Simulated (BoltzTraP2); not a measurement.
# BeTe: the thermopower peaks and the band gap

BeTe (space group F4̄3m, No. 216), a = 5.664 Å. Bands from the unnamed code with PBE, interpolated and summed by BoltzTraP2 with a constant relaxation time.

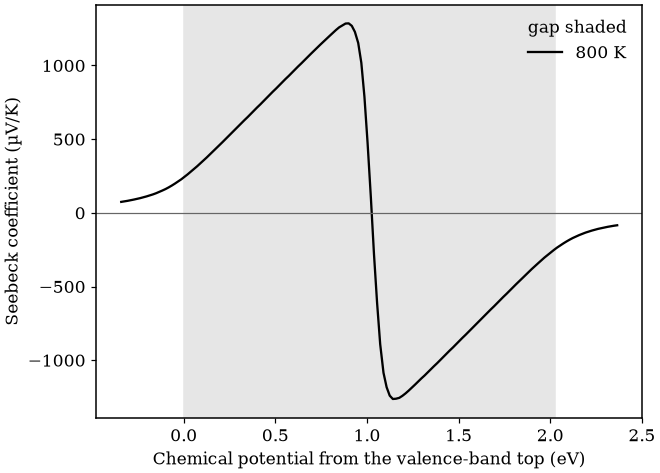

At 800 K S reaches 1286 µV/K on the hole side of the gap and −1263 µV/K on the electron side. It passes through zero at 1.03 eV, where the parts of holes and electrons cancel, close to the middle of the gap. The rule of Goldsmid and Sharp, E_g ≈ 2e|S|T at the largest |S|, gives 2.06 eV; the gap of these bands is 2.03 eV. PBE tends to make gaps too small, and the peaks with them. The bands have no spin–orbit coupling, which in a crystal with Te shifts and splits the band edges somewhat.

Unless a measurement is named, the values are calculated.

Wall times in the study that this comes from, which may hold more runs than are used here (PBE, BeTe, 2 atoms), all on 2 threads of Arm Neoverse V2, shared host:

| program | run | k-mesh | cutoff | dense mesh | wall time |
| --- | --- | --- | --- | --- | --- |
| unnamed code | cell relaxation | 8×8×8 | 420 eV | – | 2.2 s |
| unnamed code | SCF, dense-mesh levels and bands, from a saved state | 8×8×8 | 420 eV | 20×20×20 | 7.6 s |
| BoltzTraP2 | BoltzTraP2 interpolation and integration | – | – | 20×20×20 | 6 s |
